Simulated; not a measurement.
**SiO2 (I2_12_12_1): the G0W0 gap against the k mesh**

How dense a mesh does GW need for SiO2 (I2_12_12_1), and how does the time grow?

Program: an electronic-structure code. Level of theory: G0W0 on LDA, plane waves, PAW; PAW set soft_1. Results are calculated unless marked as measured.

### 1. The structure

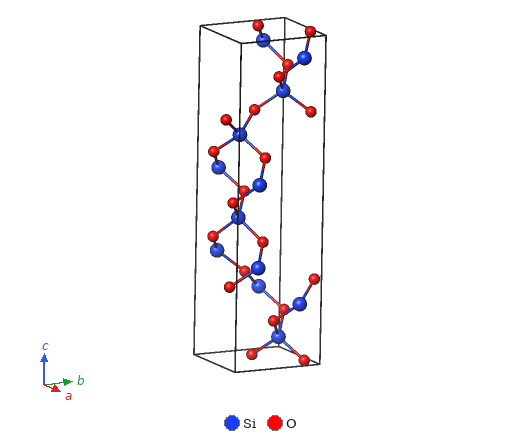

Start, viewed slightly off an axis; silicon blue, oxygen red. This picture shows the conventional cell, with its axes. Some periodic images of atoms are drawn too.

Geometry: measured cell, ions relaxed with LDA. The runs that relaxed it are not among those shown.

### 2. The 2×2×2 mesh

Now the one-shot GW correction: screening in the RPA, then the self-energy of the levels asked for. This step takes PAW set soft_1 files.

Input file input.yaml:

```yaml
crystal:
  lattice:
    - [-2.0577, 2.21005, 7.7862]
    - [2.0577, -2.21005, 7.7862]
    - [2.0577, 2.21005, -7.7862]
  atoms:
    - { symbol: Si, position: [0.5607868973, 0.8107868973, 0.75] }
    - { symbol: Si, position: [0.9392131027, 0.6892131027, 0.25] }
    - { symbol: Si, position: [0.8127622467, 0.0627622467, 0.75] }
    - { symbol: Si, position: [0.6872377533, 0.4372377533, 0.25] }
    - { symbol: O, position: [0.7002343136, 0.367965519, 0.8113341253] }
    - { symbol: O, position: [0.0566313938, 0.8889001883, 0.6886658747] }
    - { symbol: O, position: [0.7997656864, 0.6110998117, 0.6677312054] }
    - { symbol: O, position: [0.4433686062, 0.132034481, 0.8322687946] }
    - { symbol: O, position: [0.25, 0.5792044113, 0.3292044113] }
    - { symbol: O, position: [0.75, 0.9207955887, 0.1707955887] }
    - { symbol: O, position: [0.5629544324, 0.75, 0.3129544324] }
    - { symbol: O, position: [0.9370455676, 0.25, 0.1870455676] }
kpoints:
  mp_grid: { grid: [2, 2, 2] }
hamiltonian:
  xc: lda
  pseudopotentials: { kind: paw, paw: { folder: soft_1 }, xc_functional: pbe }
scf:
  occupations: { method: fixed }
gw:
  n_empty_bands: 321
  ecut_chi: 100
  qp_bands: [v4, c4]
  qp_kpoints: band_edges
  screening: { model: contour_deformation }
```

Launch:

```
$ dft run input.yaml --threads 3 --pin off --max-ram 92160MiB --backend cuda --events-out ev --progress --plain --runs-dir out --devices 1 --max-vram 13GiB
```

Numbers of over 12 decimals in the logs are rounded to 6 here.

Output:

```text
GPUs: using 1 of 1 available (devices: 1).
Engine: dft, x86_64-unknown-linux-gnu
Pseudopotentials: kind: paw
Pseudopotential: Si, paw, valence charge 4, recommended cutoff 420 eV (normal), soft_1/Si.paw
Pseudopotential: O, paw, valence charge 6, recommended cutoff 420 eV (normal), soft_1/O.paw
Functional definition: SPW92
  exchange = slater_x
  correlation = pw_c
device memory: the entry about to start is reckoned to put 4.2 GiB on a device that reports 44.3 GiB free (of which the cap on the GPU budget leaves the run 13.0 GiB)
GPU FFT provider: cuFFT
GPU libraries: cuBLAS 13.8.2, cuFFT 12.4.0, cuSOLVER 12.3.4
Crystal: 12 atoms, lattice volume = 141.635 Å³
Basis set: ecut = 420 eV, 2739 PW (Γ)
Bands: 44, of which v1, the nominal top of the filled ones, is band 32 counted from 1 (31 counted from 0)
Symmetry: 4 space group operations
Space group: I212121 (ITA 24), of the structure as read, at distance tolerance 5.2e-5 Å
k-points: 5 of 8
Non-local potential: Si, projectors of the file, l = 0: 2, l = 1: 2, l = 2: 1
Non-local potential: O, projectors of the file, l = 0: 2, l = 1: 2, l = 2: 1
PAW form: soft (Blöchl's): semilocal exchange-correlation on the pseudo side does not see the compensation charge
PAW frozen core: Si, regenerated for the run's functional, and the local potential with it (the file was generated under x = pbe(κ = 0.804, μ = 0.219515), c = pbe(β = 0.066725))
PAW frozen core: O, regenerated for the run's functional, and the local potential with it (the file was generated under x = pbe(κ = 0.804, μ = 0.219515), c = pbe(β = 0.066725))
PAW one-centre angular grid: Si, 110 points (default); XC on 64 Gauss nodes
PAW one-centre angular grid: O, 110 points (default); XC on 64 Gauss nodes
Initial density: superposition of atomic densities (chi_scale 0.1, normalization cell, long waves kept (reshape's long-wave potential 0.04 eV rms))
Initial wavefunctions: pseudopotential atomic-orbital guess
GPU buffer pool allocated for 216000 grid points (all kernels)
GPU transforms: local potential and band sums: pruned to the plane-wave sphere, on 60×60×60
Functional: x = slater, c = lda
SCF iter   1: F=—  HF=-6894.849370 eV  |F-HF|=—  |Δ(HF+E_count)|=         —  Δρ=1.24e-1  dr2=1.94e1  ethr=3.10e-3  ⟨swp⟩=5.0  Hψ=906  notcnv=0  defer=47
preconditioner: auto → Resta (q_TF=auto, 2.390 Å⁻¹)  ε∞=3.0  [insulator: Δε(μ)=6.776 eV  Ē_g=17.674 eV  n_scr=32 (ndim 8)  ℏωp=25.0 eV  f_vac=0.007  ε∞_Penn≈3.0]
SCF iter   2: F=—  HF=-6889.396050 eV  |F-HF|=—  |Δ(HF+E_count)|=    5.45e0  Δρ=4.34e-2  dr2=1.26e0  ethr=3.10e-3  ⟨swp⟩=3.4  Hψ=473  notcnv=0  defer=49
SCF iter   3: F=—  HF=-6889.107022 eV  |F-HF|=—  |Δ(HF+E_count)|=   2.89e-1  Δρ=2.05e-2  dr2=3.51e-1  ethr=1.97e-3  ⟨swp⟩=2.0  Hψ=205  notcnv=0  defer=48
SCF iter   4: F=—  HF=-6889.024278 eV  |F-HF|=—  |Δ(HF+E_count)|=   8.27e-2  Δρ=1.60e-3  dr2=3.00e-3  ethr=5.49e-4  ⟨swp⟩=2.8  Hψ=335  notcnv=0  defer=50
SCF iter   5: F=—  HF=-6889.025710 eV  |F-HF|=—  |Δ(HF+E_count)|=   1.43e-3  Δρ=8.23e-4  dr2=6.74e-4  ethr=4.69e-6  ⟨swp⟩=2.6  Hψ=347  notcnv=0  defer=50
SCF iter   6: F=—  HF=-6889.025615 eV  |F-HF|=—  |Δ(HF+E_count)|=   9.46e-5  Δρ=3.22e-4  dr2=1.08e-4  ethr=1.05e-6  ⟨swp⟩=2.0  Hψ=356  notcnv=0  defer=50
SCF iter   7: F=—  HF=-6889.025598 eV  |F-HF|=—  |Δ(HF+E_count)|=   1.69e-5  Δρ=4.80e-5  dr2=2.91e-6  ethr=1.69e-7  ⟨swp⟩=2.0  Hψ=327  notcnv=0  defer=41
SCF iter   8: F=—  HF=-6889.025599 eV  |F-HF|=—  |Δ(HF+E_count)|=   7.18e-7  Δρ=2.41e-5  dr2=6.05e-7  ethr=4.55e-9  ⟨swp⟩=2.0  Hψ=345  notcnv=0  defer=28
SCF iter   9: F=-6889.025599 eV  HF=-6889.025599 eV  |F-HF|=7.36e-9  |Δ(HF+E_count)|=   8.78e-8  Δρ=5.79e-6  dr2=4.19e-8  ethr=1.56e-10  ⟨swp⟩=15.4  Hψ=1378  notcnv=0
SCF 1 converged in 9 iterations: F = -6889.025599 eV  dr2 = 4.19e-8
[...]
device memory: the entry about to start is reckoned to put 5.3 GiB on a device that reports 49.8 GiB free (of which the cap on the GPU budget leaves the run 13.0 GiB)
NSCF: frozen V_eff on 5 k-points
[...]
device memory: the entry about to start is reckoned to put 4.4 GiB on a device that reports 49.3 GiB free (of which the cap on the GPU budget leaves the run 13.0 GiB)
NSCF: frozen V_eff on 5 k-points
G₀W₀ screening: q 1/5
[... further progress lines ...]
device memory: the entry about to start is reckoned to put 1.3 GiB on a device that reports 46.8 GiB free (of which the cap on the GPU budget leaves the run 13.0 GiB)
NSCF: frozen V_eff on 1 k-points
device memory: the entry about to start is reckoned to put 1.3 GiB on a device that reports 46.8 GiB free (of which the cap on the GPU budget leaves the run 13.0 GiB)
NSCF: frozen V_eff on 1 k-points
device memory: the entry about to start is reckoned to put 1.3 GiB on a device that reports 46.7 GiB free (of which the cap on the GPU budget leaves the run 13.0 GiB)
NSCF: frozen V_eff on 1 k-points
device memory: the entry about to start is reckoned to put 1.3 GiB on a device that reports 46.4 GiB free (of which the cap on the GPU budget leaves the run 13.0 GiB)
NSCF: frozen V_eff on 1 k-points
SCF converged after 9 iterations
Free energy (F): -6889.025599 eV
Harris-Foulkes:  -6889.025599 eV  (|F-HF|=7.36e-9)
Internal energy: -6889.025599 eV  (E = F + TS)
E sigma→0 (E₀):  -6889.025599 eV
Fermi energy:    2.737904 eV
--- Per-component energies (eV) ---
  E_band       = -249.318946
  E_kinetic    = 1546.641938
  E_local      = -3756.199069  (includes V_loc(G=0)·N_el)
  E_nonlocal   = 527.861998
  E_hartree    = 1364.825761
  E_xc         = -792.086208
  E_vxc        = -923.028620  (∫ρ·V_xc dr)
  E_paw        = -3162.562802  (= ΣΔE_a)
  E_vpaw       = -374.255349  (= ΣTr[D̂ρ^β])
  E_aug_tail   = 0.006753  (compensation charges beyond the density's cutoff)
  E_ewald      = -2618.626666
  E_core_change = 1.112695  (= ΣΔE_core)
  E_smearing   = -0.000000  (= −TS)
  E_closure    = -0.000000  (closes the sum)
  Σ components = -6889.025599   (vs F -6889.025599, Δ=0.00e0)
--- Band table (eV; the first three rows and the last of 5) ---
  k-point 0: bands = [... 28 lower, 2.3691, 2.5450, 2.5832, 2.6911, 8.1367, 10.2745, 10.3631, 11.1329, ... 8 higher]
  k-point 1: bands = [... 28 lower, 2.4280, 2.5381, 2.6999, 2.7379, 11.0266, 11.0710, 11.9940, 12.1147, ... 8 higher]
  k-point 2: bands = [... 28 lower, 2.3467, 2.4267, 2.5947, 2.7334, 10.7760, 10.8460, 11.2544, 11.5852, ... 8 higher]
  k-point 4: bands = [... 28 lower, 2.3883, 2.5398, 2.5604, 2.7112, 8.9639, 9.6917, 10.1055, 10.5733, ... 8 higher]
--- G₀W₀: contour deformation, 5 samples at zero and on the imaginary axis and 1 off it, 8 q-points, 321 empty bands' worth ---
  eigenvalues of the whole cell's RPA ε∞ on this k-mesh (on a slab, of 1 + 4πα/V) = 2.3515, 2.6526, 2.6812; static W/v taken at q = 0 is 0.397903
  gw.qp_kpoints: band_edges: 5 of 5 stored k-points solved, in 1 pass; an edge of the gap read off the rows below is read off those points alone
    ik  band        ε_KS         Σx   Σc(E_QP)       V_xc       Z   E_QP_lin       E_QP  E_QP is
     0    29      2.3691   -26.3189     4.5355   -20.3502  0.7987     0.9165     0.9359  root
     0    30      2.5450   -26.4590     4.4924   -20.5539  0.8008     1.1143     1.1323  root
     0    31      2.5832   -26.6094     4.5507   -20.6771  0.7987     1.1841     1.2018  root
     0    32      2.6911   -26.6217     4.4868   -20.7637  0.8001     1.3029     1.3198  root
     0    33      8.1367    -8.8668    -3.7133   -14.1851  0.8547     9.7570     9.7417  root
     0    34     10.2745    -6.1079    -3.9087   -11.7255  0.8556    12.0027    11.9833  root
     0    35     10.3631    -8.2628    -3.9660   -14.1780  0.8420    12.3400    12.3124  root
     0    36     11.1329    -8.2667    -3.9520   -14.0620  0.8447    13.0015    12.9760  root
     1    29      2.4280   -26.5761     4.5024   -20.6807  0.7994     1.0172     1.0350  root
     1    30      2.5381   -26.7776     4.5049   -20.8942  0.7999     1.1425     1.1597  root
     1    31      2.6999   -26.7262     4.4997   -20.8699  0.7997     1.3266     1.3433  root
     1    32      2.7379   -26.8042     4.5111   -20.9412  0.7994     1.3695     1.3860  root
     1    33     11.0266    -8.7954    -4.2578   -15.0844  0.8440    13.0887    13.0578  root
     1    34     11.0710    -8.5940    -4.2399   -14.8443  0.8443    13.1118    13.0814  root
[...]
4    32      2.7112   -26.7249     4.5003   -20.8637  0.8003     1.3337     1.3503  root
     4    33      8.9639    -9.2816    -3.7067   -14.7120  0.8482    10.7069    10.6876  root
     4    34      9.6917    -9.4101    -3.7648   -14.9194  0.8484    11.4561    11.4361  root
     4    35     10.1055    -8.3404    -3.8625   -14.1145  0.8441    12.0424    12.0171  root
     4    36     10.5733    -7.1667    -3.8633   -12.8438  0.8512    12.4089    12.3871  root
```

Elapsed: 8.2 s, on 1 × NVIDIA H100 80GB HBM3 (shared by 6 runs) with 3 threads of AMD EPYC 7R13 (Zen 3), shared host; peak memory 1.2 GiB.

Reading the cycles: dr2 is the Hartree energy of the density residual (eV), the measure of convergence; HF is the Harris–Foulkes estimate of the energy, which meets the free energy F at convergence.

Numbers from this step:

| Item | Value |
| --- | --- |
| bands summed | 353 |
| RPA ε∞ on this mesh (eigenvalues) | 2.352, 2.653, 2.681 |
| plane waves in the screening matrix | 325 |
| q-points in the mesh | 8 |
| G0W0 gap on the mesh | 8.356 eV |
| k of the valence top | 0, 0, -0.5 |
| k of the conduction bottom | 0, 0, 0 |
| starting gap on the mesh | 5.399 eV |
| Z at the valence top | 0.7994 |
| Z at the conduction bottom | 0.8547 |
| least direct G0W0 gap on the computed points | 8.422 eV |

The gap on the mesh goes from 5.40 eV to 8.36 eV, a correction of +2.96 eV. Between the two edge states, bare exchange in place of the xc potential would open the gap by 11.18 eV, and correlation takes back 8.22 eV.

### 3. The 4×4×4 mesh

A second mesh at equal bands and cutoff isolates the sampling error.

Edit input.yaml of step 2 so:

```diff
@@ -19,3 +19,3 @@
 kpoints:
-  mp_grid: { grid: [2, 2, 2] }
+  mp_grid: { grid: [4, 4, 4] }
 hamiltonian:
```

Output:

```text
GPUs: using 1 of 1 available (devices: 1).
[...]
GPU FFT provider: cuFFT
GPU libraries: cuBLAS 13.8.2, cuFFT 12.4.0, cuSOLVER 12.3.4
Crystal: 12 atoms, lattice volume = 141.635 Å³
Basis set: ecut = 420 eV, 2739 PW (Γ)
Bands: 44, of which v1, the nominal top of the filled ones, is band 32 counted from 1 (31 counted from 0)
Symmetry: 4 space group operations
[...]
k-points: 18 of 64 (time reversal used)
[...]
GPU buffer pool allocated for 216000 grid points (all kernels)
[...]
SCF iter   1: F=—  HF=-6894.859217 eV  |F-HF|=—  |Δ(HF+E_count)|=         —  Δρ=1.24e-1  dr2=1.94e1  ethr=3.10e-3  ⟨swp⟩=5.0  Hψ=3238  notcnv=0  defer=154
[...]
SCF iter   9: F=-6889.045908 eV  HF=-6889.045908 eV  |F-HF|=1.00e-8  |Δ(HF+E_count)|=   1.53e-7  Δρ=7.36e-6  dr2=6.85e-8  ethr=1.56e-10  ⟨swp⟩=15.2  Hψ=4972  notcnv=0
SCF 1 converged in 9 iterations: F = -6889.045908 eV  dr2 = 6.85e-8
[...]
0    29      2.3663   -26.2453     4.4759   -20.3506  0.8002     0.9292     0.9476  root
     0    30      2.5430   -26.4064     4.4465   -20.5536  0.8023     1.1194     1.1367  root
     0    31      2.5802   -26.5544     4.5057   -20.6773  0.7997     1.1918     1.2088  root
     0    32      2.6885   -26.5671     4.4409   -20.7644  0.8014     1.3104     1.3266  root
     0    33      8.1358    -8.9534    -3.6343   -14.1852  0.8573     9.7472     9.7333  root
     0    34     10.2741    -6.1686    -3.8413   -11.7260  0.8582    12.0082    11.9901  root
     0    35     10.3624    -8.2860    -3.9288   -14.1782  0.8437    12.3525    12.3258  root
     0    36     11.1313    -8.3367    -3.8757   -14.0630  0.8478    13.0051    12.9819  root
[...]
17    33      8.9631    -9.3644    -3.6286   -14.7124  0.8508    10.7002    10.6825  root
    17    34      9.6902    -9.4868    -3.6892   -14.9203  0.8512    11.4527    11.4345  root
    17    35     10.1046    -8.3649    -3.8242   -14.1147  0.8458    12.0545    12.0302  root
    17    36     10.5727    -7.1879    -3.8250   -12.8433  0.8530    12.4240    12.4030  root
[key lines of the parts left out:]
SCF converged after 9 iterations
Free energy (F): -6889.045908 eV
Fermi energy:    2.735069 eV
```

It took 70 s on 1 × NVIDIA H100 80GB HBM3 (shared by 6 runs) with 3 threads; peak memory 1.7 GiB.

This step gave:

```
bands summed                                 : 353
RPA ε∞ on this mesh (eigenvalues)            : 2.337, 2.604, 2.670
plane waves in the screening matrix          : 325
q-points in the mesh                         : 64
G0W0 gap on the mesh                         : 8.345 eV
k of the valence top                         : 0, 0, -0.5
k of the conduction bottom                   : 0, 0, 0
starting gap on the mesh                     : 5.401 eV
Z at the valence top                         : 0.8006
Z at the conduction bottom                   : 0.8573
least direct G0W0 gap on the computed points : 8.407 eV
```

Against the run with 2×2×2 mesh, 321 empty bands, screening to 100 eV, PAW set soft_1 files, the gap moves by −0.011 eV.

### 4. The 6×6×6 mesh

Edit input.yaml of step 3 so:

```diff
@@ -19,3 +19,3 @@
 kpoints:
-  mp_grid: { grid: [4, 4, 4] }
+  mp_grid: { grid: [6, 6, 6] }
 hamiltonian:
```

Output:

```text
GPUs: using 1 of 1 available (devices: 1).
[...]
GPU FFT provider: cuFFT
GPU libraries: cuBLAS 13.8.2, cuFFT 12.4.0, cuSOLVER 12.3.4
Crystal: 12 atoms, lattice volume = 141.635 Å³
Basis set: ecut = 420 eV, 2739 PW (Γ)
Bands: 44, of which v1, the nominal top of the filled ones, is band 32 counted from 1 (31 counted from 0)
Symmetry: 4 space group operations
[...]
k-points: 46 of 216 (time reversal used)
[...]
0    36     11.1313    -8.3427    -3.8702   -14.0630  0.8480    13.0044    12.9813  root
[...]
45    33      8.9631    -9.3740    -3.6211   -14.7124  0.8510    10.6980    10.6805  root
    45    34      9.6903    -9.4955    -3.6821   -14.9203  0.8514    11.4509    11.4329  root
    45    35     10.1046    -8.3680    -3.8211   -14.1147  0.8458    12.0546    12.0303  root
    45    36     10.5727    -7.1905    -3.8217   -12.8433  0.8531    12.4247    12.4037  root
[key lines of the parts left out:]
SCF converged after 9 iterations
Free energy (F): -6889.045684 eV
Fermi energy:    2.735113 eV
```

It took 6.9 min on 1 × NVIDIA H100 80GB HBM3 (shared by 6 runs) with 3 threads; peak memory 2.9 GiB.

Numbers from this step:

| Item | Value |
| --- | --- |
| bands summed | 353 |
| RPA ε∞ on this mesh (eigenvalues) | 2.337, 2.603, 2.670 |
| plane waves in the screening matrix | 325 |
| G0W0 gap on the mesh | 8.340 eV |
| k of the valence top | 0, 0, -0.5 |
| k of the conduction bottom | 0, 0, 0 |
| starting gap on the mesh | 5.401 eV |
| least direct G0W0 gap on the computed points | 8.402 eV |

Against the run with 4×4×4 mesh, 321 empty bands, screening to 100 eV, PAW set soft_1 files, the gap moves by −0.004 eV.

### 5. The meshes together

Times are wall times on 1 × NVIDIA H100 80GB HBM3 (shared by 6 runs) with 3 threads of AMD EPYC 7R13 (Zen 3), shared host, good to a factor of about two.

| mesh | points | irreducible | start (eV) | G0W0 (eV) | shift (eV) | RPA ε∞ (mean) | time |
| --- | --- | --- | --- | --- | --- | --- | --- |
| 2×2×2 | 8 | 5 | 5.399 | 8.356 | +2.957 | 2.56 | 8.2 s |
| 4×4×4 | 64 | 18 | 5.401 | 8.345 | +2.944 | 2.54 | 70 s |
| 6×6×6 | 216 | 46 | 5.401 | 8.340 | +2.939 | 2.54 | 6.9 min |

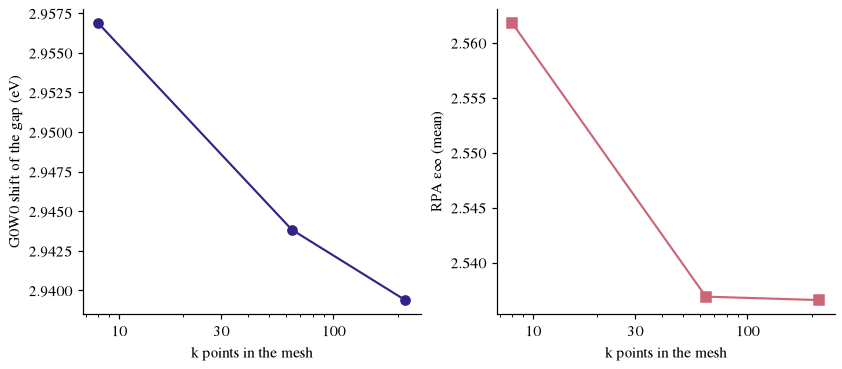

Shift and screening against the mesh.

### 6. Results

| Item | Value |
| --- | --- |
| 2×2×2 | 8.356 eV (shift +2.957) |
| 4×4×4 | 8.345 eV (shift +2.944) |
| 6×6×6 | 8.340 eV (shift +2.939) |
| settings | LDA start, 321 empty bands, 100 eV |

The shift is +2.96 eV on 2×2×2 and +2.94 eV on 6×6×6; the last step moves it by −0.004 eV. The RPA ε∞ (mean) ranges from 2.54 to 2.56 and ends at 2.54. From 8 to 216 points the time grows 50-fold. Bands and cutoff are modest here, so the values stand off the basis limit.

[Paths, hosts, dates, memory and timing lines, banners, echoed tables and standing remarks are left out of the program output.]

[Logs are printed without paths, hosts, clocks, repeated set-up lines and the standing remarks that a program may print on its own settings, such as how far it seeks lower states.]

[Runs of the session that timed out or met a known fault of the program may be left out.]

[Cells called generated may have been cut or substituted from an entry of the Crystallography Open Database or the Materials Project.]

[Hosts, paths, dates, database ids (printed as entryN), source tags and the programs' standing remarks are cut or masked in the printed files.]
